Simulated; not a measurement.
# ScI₃: crystal structure

ScI₃, hexagonal, space group P6₃/mmc (No. 194), with a = 10.680 Å and c = 3.748 Å. This is the relaxed structure, by PBEsol.

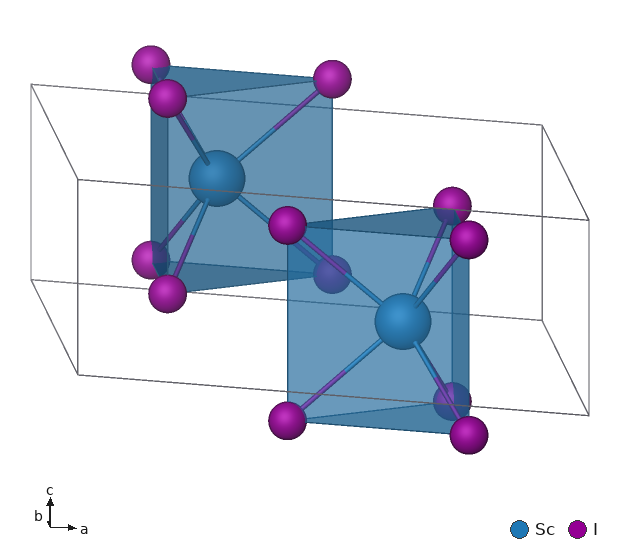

The Sc atoms sit inside the shaded polyhedra. Thin lines mark the conventional cell. Atoms beyond the cell are drawn where they complete the neighbours of those inside.

Each Sc has six I neighbours, 2.88 Å away, at the corners of a trigonal prism. The ScI₆ trigonal prisms share faces with one another. Each I is bound to two Sc. The bonds drawn link the atoms into chains.

The conventional cell holds 2 formula units in 370.2 Å³, which makes a density of 3.82 g/cm³. The run says nothing on whether this crystal structure is the stable one.

Run time: 2.1 min on 1 thread of Arm Neoverse V2, shared host (cell relaxation, PBEsol, ScI3, 8 atoms, k-mesh 3×3×7, cutoff 420 eV).
